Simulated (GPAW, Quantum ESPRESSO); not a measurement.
# Core-hole calculation of the C K edge in TaC (Fm-3m), part 4 of 4

Aim: the C K edge of TaC (Fm-3m) by two routes, a Lanczos recursion (XSpectra) and a sum over empty bands (GPAW), to see which features are robust.

Quantum ESPRESSO 7.5 and GPAW 26.7.0; core-hole supercells, plane-wave PAW PBE.

So far. Step 10 (Ground state of the crystal (GPAW)): The mesh shows no gap, so the system is treated as a metal and the core electron is put at the Fermi level (neutral cell). Step 11 (Spectrum without a core hole, C atom 2 (GPAW)): Main maxima below 24 eV (height): 3.5 eV (1.55), 10.0 eV (1.67) and 12.5 eV (1.97). 

The database entry behind the starting cell differs from later determinations by our own check (0.1 to 0.3 % short, probably kX units), so it need not match the best structure at ambient conditions.

### Step 13. Spectrum with XCH, C atom 2 (GPAW)

Level of this step: X-ray absorption from dipole matrix elements to empty bands, plane-wave PAW PBE (GPAW).

The holes are 5.4 Å apart. The excited electron is kept in the cell, where it fills the lowest empty states and screens the hole. After the field has converged, empty bands are computed with the density fixed and the dipole matrix elements are summed.

xas.py

```python
import numpy as np
from ase import Atoms
from ase.parallel import parprint, paropen
from gpaw import GPAW, PW, FermiDirac, Mixer, MixerDif, setup_paths
from gpaw.test import gen
setup_paths.insert(0, '.')
gen('C', name='fch1s', xcname='PBE', corehole=(1, 0, 1), write_xml=True)
from gpaw.mpi import world
world.barrier()

atoms = Atoms('Ta6C6',
    cell=[[2.223, 4.446, 2.223],
     [4.446, -2.223, -2.223],
     [-2.223, 4.446, -2.223]],
    scaled_positions=[[0, 0, 0],
     [0.5, 0.33333333, 0.16666667],
     [0, 0.66666667, 0.33333333],
     [0, 0.33333333, 0.66666667],
     [0.5, 0.66666667, 0.83333333],
     [0.5, 0, 0.5],
     [0.75, 0, 0.75],
     [0.25, 0.33333333, 0.91666667],
     [0.75, 0.66666667, 0.08333333],
     [0.75, 0.33333333, 0.41666667],
     [0.25, 0.66666667, 0.58333333],
     [0.25, 0, 0.25]],
    pbc=True)
atoms.calc = calc = GPAW(legacy_gpaw=True, mode=PW(500, force_complex_dtype=True), xc='PBE', setups={6: 'fch1s'},
    kpts={'size': (4, 5, 5), 'gamma': True}, occupations=FermiDirac(0.1),
    charge=-1, mixer=Mixer(0.1, 5, 50), maxiter=150,
    convergence={'density': 0.0001, 'eigenstates': 1e-6}, txt='scf.txt')
energy = atoms.get_potential_energy() + calc.get_reference_energy()
ef = calc.get_fermi_level()
out = dict(energy=energy, fermi=ef, forces=atoms.get_forces().tolist())
parprint(f'all-electron energy {energy:.4f} eV, Fermi level {ef:.4f} eV')
ev = np.array([[calc.get_eigenvalues(k, s) for k in range(len(calc.get_ibz_k_points()))] for s in range(calc.get_number_of_spins())])
out['homo'], out['lumo'], out['counts'] = ev[ev < ef].max(), ev[ev > ef].min(), sorted(set((ev < ef).sum((0, 2)).tolist()))
out['filled'] = (ev[:, 0] < ef).sum(1).tolist()

from ase.units import Ha
from gpaw.xas import dipole_matrix_elements
nb = int(calc.get_number_of_electrons() / 2) + 111
top, nb = nb, nb + 8 + nb // 12
nscf = calc.fixed_density(kpts={'size': (6, 6, 6), 'gamma': True}, nbands=nb,
    convergence={'bands': top, 'eigenstates': 5e-3}, maxiter=60, txt='nscf.txt')
cell = atoms.cell.array
ops = [cell.T @ U.T @ np.linalg.inv(cell.T) for U in nscf.wfs.kd.symmetry.op_scc]
E = np.arange(-6, 34, 0.1)
fwhm = np.interp(E, [4, 25], [0.9, 3.5])
Y, X, zero, highest = 0, 0, 1e9, 1e9
for spin in range(nscf.get_number_of_spins()):
    wfs = nscf.wfs
    mine = wfs.bd.get_slice()  # this rank's bands
    A = dipole_matrix_elements(wfs.setups[6])
    eps = np.zeros((wfs.kd.nibzkpts, nb))
    d = np.zeros((3, A.shape[1], wfs.kd.nibzkpts, nb), complex)
    for kpt in wfs.kpt_u:
        if kpt.s == spin and 6 in kpt.P_ani:
            eps[kpt.k, mine] = kpt.eps_n * Ha
            d[:, :, kpt.k, mine] = (kpt.weight * wfs.nspins / 2) ** 0.5 * np.inner(A, kpt.P_ani[6])
    world.sum(eps)
    world.sum(d)
    T = np.einsum('amkn,bmkn->abkn', d, d.conj()).real
    T = sum(np.einsum('ai,ijkn,bj->abkn', R, T, R) for R in ops) / len(ops)
    empty = eps > ef
    zero, highest = min(zero, eps[empty].min()), min(highest, eps[:, top - 1].min())
    lines = [(eps, T, empty)] if spin == 0 else lines + [(eps, T, empty)]
for eps, T, empty in lines:
    f = np.einsum('aakn->akn', T).reshape(3, -1)
    x = eps.ravel() - zero
    w = np.interp(x, E, fwhm) / 2.35482
    g = np.exp(-0.5 * ((E[:, None] - x) / w) ** 2) / (w * (2 * np.pi) ** 0.5)
    Y = Y + (f * empty.ravel()) @ g.T
    X = X + (f * ~empty.ravel()) @ g.T
out.update(E=E.round(2).tolist(), xas=Y.tolist(), xes=X.tolist(), zero=zero, valid=highest - zero, nk=len(eps), nb=nb)
for i in range(0, len(E), 10):
    parprint(f'{E[i]:7.2f}', *(f'{v:10.3e}' for v in Y[:, i]))
import json
with paropen('out.json', 'w') as f:
    json.dump(out, f)
```

Launch:

```sh
$ OMP_NUM_THREADS=1 mpirun -n 4 gpaw python xas.py
```

Numbers of over 12 decimals in the logs are rounded to 6 here.

What it wrote:

```text
Input parameters:
  charge: -1
  convergence: {density: 0.0001,
                eigenstates: 1e-06}
  kpts: {gamma: True,
         size: (4, 5, 5)}
  maxiter: 150
  mixer: {backend: pulay,
          beta: 0.1,
          method: separate,
          nmaxold: 5,
          weight: 50}
  mode: {ecut: 500.0,
         force_complex_dtype: True,
         name: pw}
  occupations: {fixmagmom: False,
                name: fermi-dirac,
                width: 0.1}
  setups: {6: fch1s}
  xc: PBE

Initialize ...

[... PAW data sets ...]

Reference energy: -2550896.045217  # eV

Spin-paired calculation

[... convergence settings ...]
Symmetries present (total): 2
  [... symmetry matrices ...]

100 k-points: 4 x 5 x 5 Monkhorst-Pack grid + [1/8,0.000000,0.000000]
33 k-points in the irreducible part of the Brillouin zone
       k-points in crystal coordinates                weights
   0:     0.00000000    0.00000000    0.00000000          1/100
   1:     0.00000000    0.20000000   -0.40000000          2/100
   2:     0.00000000    0.20000000   -0.20000000          4/100
   3:     0.00000000    0.20000000    0.00000000          2/100
   4:     0.00000000    0.40000000   -0.40000000          4/100
   5:     0.00000000    0.40000000   -0.20000000          4/100
   6:     0.00000000    0.40000000    0.00000000          2/100
   7:     0.00000000    0.40000000    0.20000000          2/100
   8:     0.00000000    0.40000000    0.40000000          4/100
   9:     0.25000000   -0.40000000   -0.20000000          2/100
          ...
  32:     0.50000000    0.40000000    0.40000000          4/100

Wave functions: Plane wave expansion
  Cutoff energy: 500.000 eV
  Number of coefficients (min, max): 3319, 3367
  Pulay-stress correction: 0.000000 eV/Ang^3 (de/decut=0.000000)
  Using FFTW library
  Wavefunction extrapolation:
    Improved wavefunction reuse through dual PAW basis

Occupation numbers: Fermi-Dirac:
  width: 0.1000  # eV

Eigensolver
   Davidson(niter=2)

Densities:
  Coarse grid: 30*30*30 grid
  Fine grid: 60*60*60 grid
  Total Charge: 0.000000

Density mixing:
  Method: separate
  Backend: pulay
  Linear mixing parameter: 0.1
  old densities: 5
  Width of damping distribution: 1.1
  Damping of long wavelength oscillations: 50

[... Hamiltonian set-up ...]
Number of atoms: 12
Number of atomic orbitals: 102
Number of bands in calculation: 66
Number of valence electrons: 103
Bands to converge: occupied

... initialized

Initializing position-dependent things.

Density initialized from atomic densities
Creating initial wave functions:
  66 bands from LCAO basis set

            C
          Ta    C

         C    Ta    C
       Ta C     Ta

         Ta   C
             Ta

Atomic positions and initial magnetic moments

Positions:
   0 Ta     0.000000    0.000000    0.000000    ( 0.0000,  0.0000,  0.0000)
   1 Ta     2.223000    2.223000    0.000000    ( 0.0000,  0.0000,  0.0000)
   2 Ta     2.223000   -0.000000   -2.223000    ( 0.0000,  0.0000,  0.0000)
   3 Ta    -0.000000    2.223000   -2.223000    ( 0.0000,  0.0000,  0.0000)
   4 Ta     2.223000    4.446000   -2.223000    ( 0.0000,  0.0000,  0.0000)
   5 Ta     0.000000    4.446000    0.000000    ( 0.0000,  0.0000,  0.0000)
   6 C      0.000000    6.669000    0.000000    ( 0.0000,  0.0000,  0.0000)
   7 C     -0.000000    4.446000   -2.223000    ( 0.0000,  0.0000,  0.0000)
   8 C      4.446000    2.223000   -0.000000    ( 0.0000,  0.0000,  0.0000)
   9 C      2.223000    4.446000   -0.000000    ( 0.0000,  0.0000,  0.0000)
  10 C      2.223000    2.223000   -2.223000    ( 0.0000,  0.0000,  0.0000)
  11 C      0.000000    2.223000    0.000000    ( 0.0000,  0.0000,  0.0000)

Unit cell:
           periodic     x           y           z      points  spacing
  1. axis:    yes    2.223000    4.446000    2.223000    30     0.1711
  2. axis:    yes    4.446000   -2.223000   -2.223000    30     0.1572
  3. axis:    yes   -2.223000    4.446000   -2.223000    30     0.1503

  Lengths:   5.445216   5.445216   5.445216
  Angles:  120.000000  70.528779  99.594068

Effective grid spacing dv^(1/3) = 0.1696

iter:   1  -156.162200
iter:   2  -146.014803   -0.65  -0.92
iter:   3  -136.354130   +0.10  -1.03
iter:   4  -136.545962   -1.07  -1.45
iter:   5  -136.677624   -1.74  -1.47
iter:   6  -136.921904   -0.88  -1.54
iter:   7  -136.633153   -2.03  -2.00
iter:   8  -136.630806   -2.99  -2.50
iter:   9  -136.626335c  -3.16  -2.62
iter:  10  -136.624465c  -3.27  -2.95
iter:  11  -136.623606c  -4.25  -3.22
iter:  12  -136.623535c  -5.14  -3.48
iter:  13  -136.623512c  -5.38  -3.55
iter:  14  -136.623481c  -5.73  -3.69
iter:  15  -136.623536c  -5.59  -3.78
iter:  16  -136.623503c  -6.14c -3.99
iter:  17  -136.623486c  -6.47c -4.34c

Converged after 17 iterations.

Dipole moment: (0.000612, 0.118149, 0.000612) |e|*Ang

Energy contributions relative to reference atoms: (reference = -2550896.045217)

Kinetic:       +132.086869
Potential:     -141.444695
External:        +0.000000
XC:            -126.361385
Entropy (-ST):   -0.130568
Local:           -0.838991
SIC:             +0.000000
--------------------------
Free energy:   -136.688771
Extrapolated:  -136.623486

Showing only first 2 kpts
 Kpt  Band  Eigenvalues  Occupancy
  0    49     13.26106    1.99998
  0    50     13.31024    1.99996
  0    51     14.67632    0.11395
  0    52     14.83972    0.02331

  1    49     13.70829    1.99793
  1    50     14.14017    1.85582
  1    51     14.14638    1.84729
[...]
Fermi level: 14.39567

No gap
No difference between direct/indirect transitions

Forces in eV/Ang:
  0 Ta    0.01713    0.88961    0.01713
  1 Ta    0.06527    0.05901   -0.83270
  2 Ta   -0.06527   -0.05901    0.83270
  3 Ta    0.83270   -0.05901   -0.06527
  4 Ta   -0.83270    0.05901    0.06527
  5 Ta   -0.01713   -0.88961   -0.01713
  6 C    -0.00000    0.00000   -0.00000
  7 C     0.07796    0.00000   -0.07796
  8 C     0.01925    0.00000   -0.01925
  9 C    -0.01925    0.00000    0.01925
 10 C    -0.07796    0.00000    0.07796
 11 C    -0.00000   -0.00000   -0.00000
Scalar-relativistic atomic PBE calculation for C (Carbon, Z=6)
Core hole in 1s state (1s occupation: 1.0)
300 radial gridpoints.
|------------------------------------------------|
|------------------------------------------------|
[... the atom generator's iteration count ...]

Energy contributions:
-------------------------
Kinetic:      +26.485384
XC:            -3.485579
Potential:    -49.578981
-------------------------
Total:        -26.579177

state      eigenvalue         ekin         rmax
-----------------------------------------------
1s^1.0 :   -12.360196    17.354082        0.168
2s^2.0 :    -1.099219     2.380344        1.061
2p^2.0 :    -0.784094     2.185307        0.924
-----------------------------------------------
(units: Bohr and Hartree)

Generating PAW setup
Kinetic energy of the core from tauc = 17.362309
Cutoffs:
rc(s)=1.200
rc(p)=1.200
rc(d)=1.200
rc(vbar)=1.080
rc(comp)=1.200
rc(nct)=1.200

Kinetic energy of the core states: 17.354082
Charge: 1.0
Core electrons: 1.0
Valence electrons: 4.0
Pseudo-core charge: 0.009353
Shape function alpha=6.944
Pseudo-electron charge 3.959458
state    eigenvalue         norm
--------------------------------
2s(2) :    -1.099219     1.082315
*s    :    -0.099219
2p(2) :    -0.784094     0.892738
*p    :     0.215906
*d    :     0.000000
--------------------------------

Diagonalizing with gridspacing h=0.050

state   all-electron     PAW
-------------------------------
2s:      -1.099219    -1.100079
2p:      -0.784094    -0.785584
*d:                   -0.070724
*f:                   -0.014625
-------------------------------
all-electron energy -2551032.6687 eV, Fermi level 14.3957 eV
[...]
31.00  2.245e-04  2.232e-04  2.245e-04
  32.00  1.613e-04  1.566e-04  1.613e-04
  33.00  1.150e-04  1.110e-04  1.150e-04
```

The C K spectrum, C atom 2, excited-electron core hole (neutral cell) (energy from the lowest empty level; intensity scaled to a mean of 1 over the first 20 eV):

```csv
E (eV),intensity
-2.0,0.00
-0.5,0.10
1.0,1.13
2.5,1.73
4.0,0.94
5.5,0.83
7.0,1.26
8.5,1.86
10.0,1.53
11.5,1.49
13.0,0.93
14.5,0.50
16.0,0.44
17.5,0.31
19.0,0.20
20.5,0.30
22.0,0.31
23.5,0.39
25.0,0.56
26.5,0.73
28.0,1.07
29.5,1.25
31.0,0.96
```

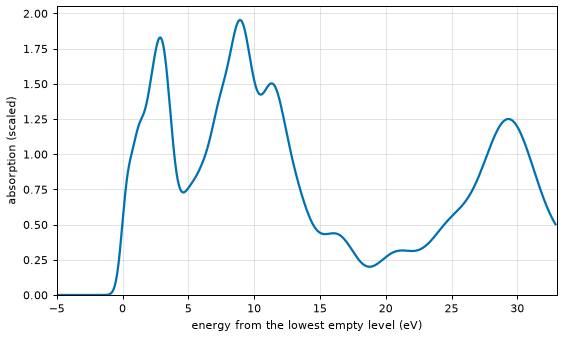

The C K edge, C atom 2, excited-electron core hole (neutral cell): main maxima at 2.9, 8.9 and 11.3 eV.

Main maxima below 24 eV (height): 2.9 eV (1.83), 8.9 eV (1.95) and 11.3 eV (1.50). 

The total-energy difference is 289.33 eV. With the free-atom term of -6.71 eV for this edge, the photon energy is 282.62 eV.

### Step 14. The two programs side by side

The line shapes differ (Lorentzian half width 0.4 eV up to 4 eV, rising linearly to 1.75 eV at 25 eV (not a setting of the program: the run's 0.4 eV curve was folded afterwards with a further Lorentzian above 4 eV), against Gaussian full width 0.9 eV up to 4 eV, rising linearly to 3.5 eV at 25 eV), so both get a further Gaussian of 1.5 eV full width before they are compared; the Lorentzian tails remain.

```csv
E (eV),XSpectra,GPAW
-2.00,0.10,0.00
-1.25,0.17,0.05
-0.50,0.37,0.26
0.25,0.71,0.68
1.00,1.04,1.08
1.75,1.30,1.37
2.50,1.48,1.58
3.25,1.44,1.48
4.00,1.20,1.09
4.75,1.02,0.84
5.50,1.01,0.86
6.25,1.12,1.02
7.00,1.30,1.26
7.75,1.48,1.54
8.50,1.63,1.76
9.25,1.63,1.78
10.00,1.50,1.60
10.75,1.39,1.48
11.50,1.28,1.41
12.25,1.11,1.22
13.00,0.91,0.95
13.75,0.73,0.70
14.50,0.60,0.53
15.25,0.53,0.46
16.00,0.48,0.43
16.75,0.43,0.39
17.50,0.37,0.31
18.25,0.33,0.24
19.00,0.32,0.22
19.75,0.34,0.25
20.50,0.36,0.29
21.25,0.37,0.31
22.00,0.38,0.32
22.75,0.40,0.35
23.50,0.45,0.40
24.25,0.51,0.48
25.00,0.57,0.56
25.75,0.62,0.64
26.50,0.69,0.75
27.25,0.78,0.89
28.00,0.85,1.05
28.75,0.89,1.17
29.50,0.86,1.20
30.25,0.79,1.12
31.00,0.69,0.95
31.75,0.59,0.76
```

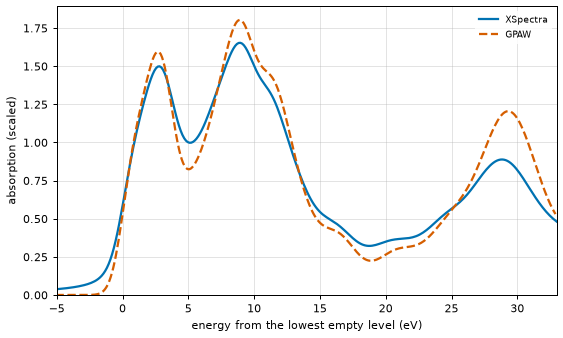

XSpectra and GPAW after a common extra broadening.

```csv
,XSpectra,GPAW
k mesh of the spectrum,6×7×7,6×6×6
cutoff (eV),585,500
"highest intensity below 16 eV after the common broadening, eV (height)",9.0 (1.65),8.9 (1.80)
"zero, corrected photon energy (eV)",282.6,282.6
"core time, hole field and spectrum",33 min,-
```

### Step 15. What the core hole does

XSpectra's curves. Both curves are counted from their own zero, so only the shift of weight within the empty states shows.

```csv
E (eV),no hole,XCH
-2.0,0.05,0.07
-1.0,0.10,0.14
0.0,0.43,0.55
1.0,0.69,1.07
2.0,0.89,1.38
3.0,1.08,1.61
4.0,1.22,1.04
5.0,0.75,0.89
6.0,0.75,0.99
7.0,0.80,1.29
8.0,1.06,1.56
9.0,1.07,2.03
10.0,1.93,1.46
11.0,1.36,1.58
12.0,2.00,1.30
13.0,2.01,0.97
14.0,1.39,0.62
15.0,0.74,0.44
16.0,0.65,0.54
17.0,0.77,0.42
18.0,0.41,0.19
19.0,0.20,0.19
20.0,0.36,0.39
21.0,0.42,0.38
22.0,0.31,0.27
23.0,0.24,0.25
24.0,0.32,0.58
25.0,0.68,0.66
26.0,0.40,0.48
27.0,0.48,0.89
28.0,0.81,1.12
29.0,1.11,1.47
30.0,1.46,1.12
31.0,1.40,0.70
32.0,0.88,0.48
```

With each curve scaled to its own mean, the area from −2 to 6 eV with the hole is 7.1 against 5.5, and the centre of weight from −1 to 20 eV moves by -1.5 eV: the hole pulls the absorber's empty states down.

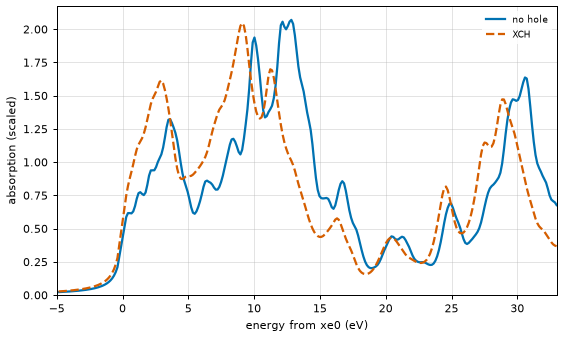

The C K edge with and without the core hole, each from its own zero; the highest intensity below 16 eV lies at 9.1 eV with the hole.

### Step 16. Results

```yaml
absorber_and_edge: C K, atom 2 of the ground-state input (counted from 1)
surroundings: 6 Ta at 2.22 Å (octahedral, site symmetry m-3m)
highest_intensity_below_16_ev_xspectra_narrow_line: 9.1 eV above the zero, height 2.05
photon_energy_of_the_zero_with_the_added_terms: 282.6 eV (raw 289.3 eV; uncertain by a few eV)
```

What this shows: The two programs agree closely: 9 % r.m.s. remains over the first 14 eV after a relative shift of 0.0 eV, and their photon-energy zeros differ by 0.0 eV. In XSpectra the C K edge of atom 2, with 6 Ta at 2.22 Å (octahedral, site symmetry m-3m), has its highest intensity of the first 16 eV at 9.1 eV above the zero, near 292 eV in photon energy (uncertain by a few eV), 2.0 times the mean level of the first 20 eV (Lorentzian half width 0.4 eV). In XSpectra: With each curve scaled to its own mean, the area from −2 to 6 eV with the hole is 7.1 against 5.5, and the centre of weight from −1 to 20 eV moves by -1.5 eV: the hole pulls the absorber's empty states down. In GPAW: With each curve scaled to its own mean, the area from −2 to 6 eV with the hole is 7.0 against 5.6, and the centre of weight from −1 to 20 eV moves by -1.4 eV: the hole pulls the absorber's empty states down. 3 further runs of this session are left out of this account as redundant. The holes are only 5.4 Å apart, so the shape is probably not converged with cell size; no larger cell was run here. The structure is a published determination, not relaxed.

[Banner, clock and machine lines of the logs are left out without a mark of their own.]

[Logs are printed without paths, hosts, clocks, repeated set-up lines and the standing remarks that a program may print on its own settings, such as how far it seeks lower states.]

[Hosts, paths, dates, database ids (printed as entryN), source tags and the programs' standing remarks are cut or masked in the printed files.]

[Lists of maxima count a maximum above −3 eV only where it reaches 4 % of the highest in the window and stands out from its surroundings by 2 % of it (1.5 % where it reaches 55 %); shoulders and weaker maxima are passed over, and of the rest the first, up to two pre-edge ones and the few strongest are named.]
